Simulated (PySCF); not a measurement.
# PBE/cc-pVTZ run of BrF (bromine fluoride)

What is the vertical ionisation energy of BrF (bromine fluoride) at PBE/cc-pVTZ? 

The calculation is run with PySCF 2.14.0.

4 further runs of the same task are left out: 4 set aside as unsound or not needed.

**Experimental background.**

NIST CCCBDB quotes, for the gas: dipole moment 1.42 D.

The runs below are set against these values where they give the same quantity.

## Step 1: The structure to begin with

BrF has 2 atoms, charge 0, and is taken as a singlet. SMILES: `FBr`. Geometry: relaxed at PBE0-D4/def2-TZVP.

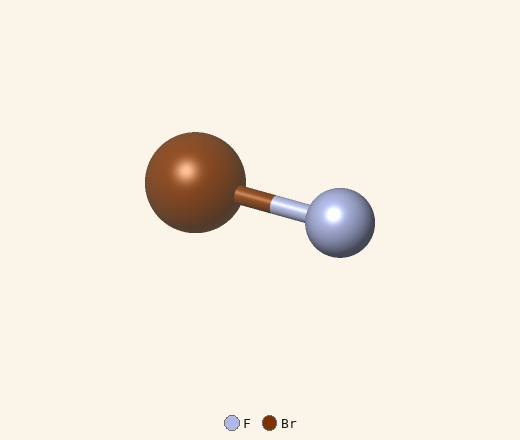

The structure, seen from a chosen angle (fluorine light blue, bromine brown).

## Step 2: The energy at PBE/cc-pVTZ

start.xyz reads:

```xyz
2
BrF
F      0.000000     0.000000     0.023210
Br     0.000000     0.000000     1.776730
```

input.py reads:

```python
from pyscf import gto, dft

system = gto.M(
    atom='start.xyz',
    charge=0,
    max_memory=1860,
    basis='cc-pvtz',
    verbose=3,
)

myscf = dft.RKS(system)
myscf.xc = 'pbe'
myscf.conv_tol = 1e-10
myscf.grids.level = 5
myscf.kernel()
if not myscf.converged:
    myscf = myscf.newton().run(myscf.mo_coeff, myscf.mo_occ)

e_final = myscf.e_tot
print('Final energy', e_final)
```

Launch:

```sh
$ OMP_NUM_THREADS=1 python input.py
```

Output:

```text
converged SCF energy = -2673.54235556996
Final energy -2673.542355569962
```

Wall time 5.1 s (1 thread of Arm Neoverse V2, shared host); peak memory 0.34 GiB.

## Step 3: The doublet cation, same level

calc.py reads:

```python
from pyscf import gto, dft

mol = gto.M(
    atom=[
    ('F', (-0.000000, -0.000000, 0.023210)),
    ('Br', (0.000000, 0.000000, 1.776730)),
],
    verbose=3,
    basis='cc-pvtz',
    charge=1,
    spin=1,
    max_memory=1860,
)

ks = dft.UKS(mol)
ks.xc = 'pbe'
ks.conv_tol = 1e-10
ks.grids.level = 5
ks.kernel()
if not ks.converged:
    ks = ks.newton().run(ks.mo_coeff, ks.mo_occ)

e_tot = ks.e_tot
print('E(%s) = %.9f' % ('PBE', e_tot))
```

Launch:

```sh
$ OMP_NUM_THREADS=1 python calc.py
```

Output:

```text
WARN: HOMO -0.275980312756673 >= LUMO -0.275980312756671

WARN: HOMO -0.623510332937834 >= LUMO -0.622846270159407

converged SCF energy = -2673.1183770553  <S^2> = 0.75177381  2S+1 = 2.001773
E(PBE) = -2673.118377055
```

Wall time 9 s (1 thread of Arm Neoverse V2, shared host); peak memory 0.35 GiB.

## Step 4: Outcome

Level: PBE/cc-pVTZ.

| quantity | value |
| --- | --- |
| singlet BrF: total energy | -2673.54236 Eh |
| singlet BrF: dipole moment | 1.21 D |
| singlet BrF: HOMO energy | -7.29 eV |
| singlet BrF: LUMO energy | -4.38 eV |
| singlet BrF: HOMO–LUMO gap | 2.90 eV |
| doublet cation: total energy | -2673.11838 Eh |
| doublet cation: HOMO energy (highest over α and β) | -15.94 eV |
| doublet cation: LUMO energy (lowest over α and β) | -15.81 eV |
| doublet cation: ⟨S²⟩ | 0.752 |
| vertical ionisation energy (to the doublet cation) | 11.537 eV |

What this shows: The vertical ionisation energy comes to 11.54 eV (266 kcal/mol). The negative HOMO energy of the first species, 7.29 eV, lies 4.25 eV below that difference. At PBE/cc-pVTZ: Experiment gives 1.42 D for the dipole moment (NIST CCCBDB), so the computed value is 0.21 D (14 %) too low.
